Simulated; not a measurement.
**SiCl+ (triplet): the correlation ladder, cc-pVDZ**

Aim: climb from Hartree-Fock through coupled cluster and multireference methods for SiCl+ (triplet) at one geometry and basis, and see what each rung misses.

Method: cc-pVDZ, core rule «outside noble gas», up to 10 orbitals frozen; program: unnamed code, Gaussian basis.

The runs, in order: UHF; CCSD(T) on ROHF; CCSD(T) on UHF; BCCD(T) on ROHF; CISD; CCSDT(Q) on ROHF; CCSDT(Q) on UHF; CISDTQ; CCSDTQ on ROHF; CCSDTQ on UHF; CASSCF and MRCISD+Q, 10 electrons in 8 orbitals; CASSCF and NEVPT2, 10 electrons in 8 orbitals.

10 further runs of the same task are left out: 3 for a known fault of the program, 2 that didn't finish, 5 set aside as unsound or not needed.

**1. What is computed**

The geometry is a PBE0/def2-TZVP stationary point (not a proven minimum) of the parent state, kept for this charge and spin.

2 atoms, charge 1, spin multiplicity 3.

Atoms are counted from 1 here; the program's logs count them from 0.

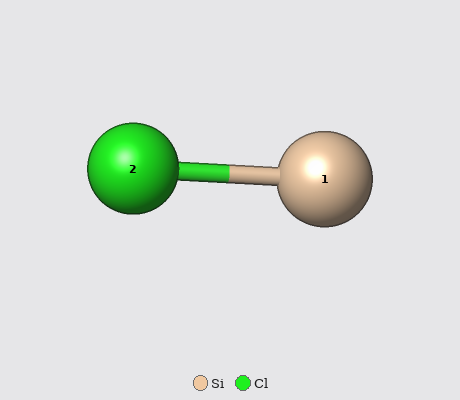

The structure; silicon light orange, chlorine green; atoms are numbered from 1 in the order of the file.

In the tables R marks a restricted open-shell determinant and U an unrestricted one; 'valence' is the active space of 10 electrons in 8 orbitals; energies count from the table's Hartree-Fock row.

**2. UHF**

in.yaml

```yaml
crystal:
  periodic: [false, false, false]
  atoms:
    - {symbol: Si, position_ang: [0.000000, 0.000000, 0.000000]}
    - {symbol: Cl, position_ang: [0.000000, 0.000000, 2.057900]}
basis:
  gaussian: {orbitals: cc-pVDZ}
total_charge: 1
magnetization: {spin_polarized: true, initial_magnetization: 2}
hamiltonian: {xc: hf}
output: {orbitals: {seedname: orbitals}}
```

Command:

```
> dft run in.yaml --threads 1 --pin off --events-out ev --progress --plain --max-ram 4096MiB --backend cpu
```

Log:

```text
Functional definition: HF
  name "HF"
  cite "Fock, Z. Phys. 61, 126 (1930) doi:10.1007/BF01340294"
  parent pbe
  exchange = exact_x
  correlation = 0
379 factors; integrals over basis functions are off by at most 1.0e-3 eV
mean field evaluation 1: about -20352.8354 eV, gradient 1.8e1 eV
mean field evaluation 2: about -20352.8397 eV, gradient 1.8e1 eV
mean field evaluation 4: about -20355.4260 eV, gradient 2.0e0 eV
mean field evaluation 8: about -20355.5184 eV, gradient 1.8e-1 eV
mean field evaluation 16: about -20354.4911 eV, gradient 3.7e-1 eV
mean field evaluation 32: about -20354.4963 eV, gradient 4.0e-2 eV
mean field -20355.52027949 eV, -748.0515728040 hartree, gradient 1.9e-5 eV, S^2 2.014581; 0 other end points of the search recorded, 0 dependent functions left out
reference -20355.52027949 eV, -748.0515728040 hartree; 16, 14 occupied and 20, 22 virtual orbitals, 379 factors
Total energy: -20355.52027949 eV, -748.0515728040 hartree
```

It took 0.36 s on 1 thread of AMD EPYC 7R13, shared host.

From the report: ⟨S²⟩ of the determinant 2.015 (pure triplet: 2.00).

**3. CCSD(T) on ROHF**

in.yaml

```yaml
crystal:
  periodic: [false, false, false]
  atoms:
    - {symbol: Si, position_ang: [0.000000, 0.000000, 0.000000]}
    - {symbol: Cl, position_ang: [0.000000, 0.000000, 2.057900]}
basis:
  gaussian: {orbitals: cc-pVDZ}
total_charge: 1
magnetization: {spin_polarized: false, initial_magnetization: 2}
correlation: {method: ccsd_t, electrons: outside_noble_gas}
output: {forces: true}
```

Same command.

Log, shortened:

```text
Functional definition: HF
  name "HF"
  cite "Fock, Z. Phys. 61, 126 (1930) doi:10.1007/BF01340294"
  parent pbe
[...]
379 factors; integrals over basis functions are off by at most 1.0e-3 eV
[...]
mean field -20355.42821966 eV, -748.0481896676 hartree, gradient 1.9e-6 eV, S^2 2.000000; 10 other end points of the search recorded, 0 dependent functions left out
[...]
determinant -20355.42821966 eV, -748.0481896676 hartree, with singles and doubles -20360.73775648 eV, -748.2433115468 hartree
determinant -20354.23359348 eV, -748.0042879655 hartree, with singles and doubles -20359.68806091 eV, -748.2047359462 hartree
determinant -20353.99963734 eV, -747.9956902358 hartree, with singles and doubles -20359.46696821 eV, -748.1966109394 hartree
10 core orbitals not correlated: weight in the atoms' cores, before any rotation towards them, 1.000 or more for the frozen orbitals, at most 0.000 for the correlated occupied ones
reference -20355.42821966 eV, -748.0481896676 hartree; 6, 4 occupied and 20, 22 virtual orbitals, 379 factors
second order -4.66244874 eV of doubles, -0.04596421 eV of singles
cycle   1  -5.31049698 eV  change   -9.6e-4 eV  update   1.4e-3
[...]
cycle   9  -5.31159736 eV  change    8.5e-8 eV  update   9.9e-7
perturbative correction -0.18219332 eV, -0.0066954810 hartree
[...]
Total energy: -20360.92201034 eV, -748.2500827514 hartree
Atom 0 at     0.000000     0.000000     0.000000 Å, force    -0.000000    -0.000000     0.350311 eV/Å
Atom 1 at     0.000000     0.000000     2.057900 Å, force    -0.000000    -0.000000    -0.350311 eV/Å
Dipole moment:     0.000000     0.000000    -0.806406 e Å
```

It took 2.5 s on 1 thread of AMD EPYC 7R13, shared host.

From the report: correlation -5.4938 eV; T1 0.035; largest double amplitude 0.06.

**4. CCSD(T) on UHF**

in.yaml, as its differences from that of step 3:

```diff
@@ -8,3 +8,3 @@
 total_charge: 1
-magnetization: {spin_polarized: false, initial_magnetization: 2}
+magnetization: {spin_polarized: true, initial_magnetization: 2}
 correlation: {method: ccsd_t, electrons: outside_noble_gas}
```

Same command.

Log, shortened:

```text
Functional definition: HF
  name "HF"
  cite "Fock, Z. Phys. 61, 126 (1930) doi:10.1007/BF01340294"
  parent pbe
[...]
379 factors; integrals over basis functions are off by at most 1.0e-3 eV
[...]
mean field -20355.52027949 eV, -748.0515728040 hartree, gradient 1.5e-6 eV, S^2 2.014581; 8 other end points of the search recorded, 0 dependent functions left out
determinant -20355.52027949 eV, -748.0515728040 hartree, with singles and doubles -20360.74483281 eV, -748.2435715973 hartree
determinant -20354.49637071 eV, -748.0139448504 hartree, with singles and doubles -20359.69426888 eV, -748.2049640850 hartree
determinant -20354.24396076 eV, -748.0046689558 hartree, with singles and doubles -20359.47330850 eV, -748.1968439407 hartree
10 core orbitals not correlated: weight in the atoms' cores, before any rotation towards them, 1.000 or more for the frozen orbitals, at most 0.000 for the correlated occupied ones
reference -20355.52027949 eV, -748.0515728040 hartree; 6, 4 occupied and 20, 22 virtual orbitals, 379 factors
second order -4.62683481 eV of doubles, -0.00000000 eV of singles
cycle   1  -5.22523362 eV  change   -6.8e-4 eV  update   1.0e-3
[...]
cycle   9  -5.22592369 eV  change    7.2e-7 eV  update   1.0e-6
perturbative correction -0.17517969 eV, -0.0064377348 hartree
[...]
Total energy: -20360.92138286 eV, -748.2500596920 hartree
Atom 0 at     0.000000     0.000000     0.000000 Å, force    -0.000000    -0.000000     0.359324 eV/Å
Atom 1 at     0.000000     0.000000     2.057900 Å, force     0.000000    -0.000000    -0.359324 eV/Å
Dipole moment:     0.000000     0.000000    -0.807614 e Å
```

Wall time 2.4 s (1 thread of AMD EPYC 7R13, shared host).

From the report: ⟨S²⟩ of the determinant 2.015 (pure triplet: 2.00); correlation -5.4011 eV; T1 0.026; largest double amplitude 0.06.

**5. BCCD(T) on ROHF**

in.yaml

```yaml
crystal:
  periodic: [false, false, false]
  atoms:
    - {symbol: Si, position_ang: [0.000000, 0.000000, 0.000000]}
    - {symbol: Cl, position_ang: [0.000000, 0.000000, 2.057900]}
basis:
  gaussian: {orbitals: cc-pVDZ}
total_charge: 1
magnetization: {spin_polarized: false, initial_magnetization: 2}
correlation: {method: bccd_t, electrons: outside_noble_gas}
```

Launched as before.

Log, shortened:

```text
Functional definition: HF
  name "HF"
  cite "Fock, Z. Phys. 61, 126 (1930) doi:10.1007/BF01340294"
  parent pbe
[...]
379 factors; integrals over basis functions are off by at most 1.0e-3 eV
[...]
mean field -20355.42821966 eV, -748.0481896676 hartree, gradient 1.9e-6 eV, S^2 2.000000; 10 other end points of the search recorded, 0 dependent functions left out
[...]
determinant -20355.42821966 eV, -748.0481896676 hartree, with singles and doubles -20360.73775648 eV, -748.2433115468 hartree
determinant -20354.23359348 eV, -748.0042879655 hartree, with singles and doubles -20359.68806091 eV, -748.2047359462 hartree
determinant -20353.99963734 eV, -747.9956902358 hartree, with singles and doubles -20359.46696821 eV, -748.1966109394 hartree
10 core orbitals not correlated: weight in the atoms' cores, before any rotation towards them, 1.000 or more for the frozen orbitals, at most 0.000 for the correlated occupied ones
reference -20355.42821966 eV, -748.0481896676 hartree; 6, 4 occupied and 20, 22 virtual orbitals, 379 factors
second order -4.66244874 eV of doubles, -0.04596421 eV of singles
cycle   1  -5.29843243 eV  change    1.1e-2 eV  update   2.0e-2
[...]
cycle  10  -5.29889636 eV  change   -4.4e-7 eV  update   6.3e-6
perturbative correction -0.19096572 eV, -0.0070178607 hartree
Total energy: -20360.91808173 eV, -748.2499383778 hartree
```

Run time: 2.3 s. Hardware: 1 thread of AMD EPYC 7R13, shared host.

From the report: correlation -5.4899 eV; largest double amplitude 0.06.

**6. CISD**

in.yaml, as its differences from that of step 5:

```diff
@@ -9,2 +9,2 @@
 magnetization: {spin_polarized: false, initial_magnetization: 2}
-correlation: {method: bccd_t, electrons: outside_noble_gas}
+correlation: {active_space: {ras: {orbitals: [4, 2, 20], electrons: 10, max_holes: 2, max_particles: 2}, fixed_orbitals: true}}
```

The command is unchanged.

Log:

```text
Functional definition: HF
  name "HF"
  cite "Fock, Z. Phys. 61, 126 (1930) doi:10.1007/BF01340294"
  parent pbe
  exchange = exact_x
  correlation = 0
379 factors; integrals over basis functions are off by at most 1.0e-3 eV
mean field evaluation 1: about -20352.7107 eV, gradient 2.2e1 eV
mean field evaluation 2: about -20352.7146 eV, gradient 2.2e1 eV
mean field evaluation 4: about -20355.2858 eV, gradient 2.3e0 eV
mean field evaluation 8: about -20355.4281 eV, gradient 1.1e-1 eV
mean field evaluation 16: about -20354.2336 eV, gradient 6.2e-2 eV
mean field evaluation 32: about -20354.2336 eV, gradient 5.2e-5 eV
mean field evaluation 64: about -20354.0075 eV, gradient 1.2e1 eV
mean field evaluation 96: about -20354.2336 eV, gradient 6.5e-4 eV
mean field -20355.42821966 eV, -748.0481896676 hartree, gradient 1.9e-6 eV, S^2 2.000000; 10 other end points of the search recorded, 0 dependent functions left out
reference -20355.42821966 eV, -748.0481896676 hartree; 16, 14 occupied and 20, 22 virtual orbitals, 379 factors
state -20360.42905001 eV, -748.2319667933 hartree
Total energy: -20360.42905001 eV, -748.2319667933 hartree
```

Wall time 1.4 s (1 thread of AMD EPYC 7R13, shared host).

From the report: 14,880 determinants.

**7. CCSDT(Q) on ROHF**

in.yaml, as its differences from that of step 6:

```diff
@@ -9,2 +9,2 @@
 magnetization: {spin_polarized: false, initial_magnetization: 2}
-correlation: {active_space: {ras: {orbitals: [4, 2, 20], electrons: 10, max_holes: 2, max_particles: 2}, fixed_orbitals: true}}
+correlation: {method: ccsdt_q, electrons: outside_noble_gas}
```

Launched as before.

Log, shortened:

```text
Functional definition: HF
  name "HF"
  cite "Fock, Z. Phys. 61, 126 (1930) doi:10.1007/BF01340294"
  parent pbe
[...]
672 factors; integrals over basis functions are off by at most 1.2e-7 eV
[...]
mean field -20355.42830747 eV, -748.0481928948 hartree, gradient 2.1e-6 eV, S^2 2.000000; 10 other end points of the search recorded, 0 dependent functions left out
[...]
determinant -20355.42830747 eV, -748.0481928948 hartree, with singles and doubles -20360.73784523 eV, -748.2433148084 hartree
determinant -20354.23367267 eV, -748.0042908756 hartree, with singles and doubles -20359.68816648 eV, -748.2047398259 hartree
determinant -20353.99971579 eV, -747.9956931187 hartree, with singles and doubles -20359.46707023 eV, -748.1966146883 hartree
10 core orbitals not correlated: weight in the atoms' cores, before any rotation towards them, 1.000 or more for the frozen orbitals, at most 0.000 for the correlated occupied ones
reference -20355.42830747 eV, -748.0481928948 hartree; 6, 4 occupied and 20, 22 virtual orbitals, 672 factors
second order -4.66245574 eV of doubles, -0.04596438 eV of singles
cycle   1  -5.05291701 eV  change   -3.4e-1 eV  update   8.7e-2
[...]
cycle  20  -5.52116861 eV  change    2.0e-7 eV  update   3.8e-7
perturbative correction -0.01304222 eV, -0.0004792927 hartree
Total energy: -20360.96251830 eV, -748.2515713916 hartree
```

Wall time 8 s (1 thread of AMD EPYC 7R13, shared host).

From the report: correlation -5.5342 eV; T1 0.038; largest double amplitude 0.07.

**8. CCSDT(Q) on UHF**

in.yaml, as its differences from that of step 7:

```diff
@@ -8,3 +8,3 @@
 total_charge: 1
-magnetization: {spin_polarized: false, initial_magnetization: 2}
+magnetization: {spin_polarized: true, initial_magnetization: 2}
 correlation: {method: ccsdt_q, electrons: outside_noble_gas}
```

Launched as before.

Log, shortened:

```text
Functional definition: HF
  name "HF"
  cite "Fock, Z. Phys. 61, 126 (1930) doi:10.1007/BF01340294"
  parent pbe
[...]
672 factors; integrals over basis functions are off by at most 1.2e-7 eV
[...]
mean field -20355.52036714 eV, -748.0515760250 hartree, gradient 1.6e-6 eV, S^2 2.014581; 8 other end points of the search recorded, 0 dependent functions left out
determinant -20355.52036714 eV, -748.0515760250 hartree, with singles and doubles -20360.74492164 eV, -748.2435748616 hartree
determinant -20354.49645355 eV, -748.0139478949 hartree, with singles and doubles -20359.69437510 eV, -748.2049679885 hartree
determinant -20354.24404252 eV, -748.0046719604 hartree, with singles and doubles -20359.47341073 eV, -748.1968476977 hartree
10 core orbitals not correlated: weight in the atoms' cores, before any rotation towards them, 1.000 or more for the frozen orbitals, at most 0.000 for the correlated occupied ones
reference -20355.52036714 eV, -748.0515760250 hartree; 6, 4 occupied and 20, 22 virtual orbitals, 672 factors
second order -4.62684258 eV of doubles, -0.00000000 eV of singles
cycle   1  -4.98874451 eV  change   -3.6e-1 eV  update   8.2e-2
[...]
cycle  19  -5.42985280 eV  change    9.9e-7 eV  update   6.9e-7
perturbative correction -0.01677330 eV, -0.0006164073 hartree
Total energy: -20360.96699323 eV, -748.2517358421 hartree
```

Run time: 7 s. Hardware: 1 thread of AMD EPYC 7R13, shared host.

From the report: ⟨S²⟩ of the determinant 2.015 (pure triplet: 2.00); correlation -5.4466 eV; T1 0.028; largest double amplitude 0.07.

(Part 1 of 2 ends here.)
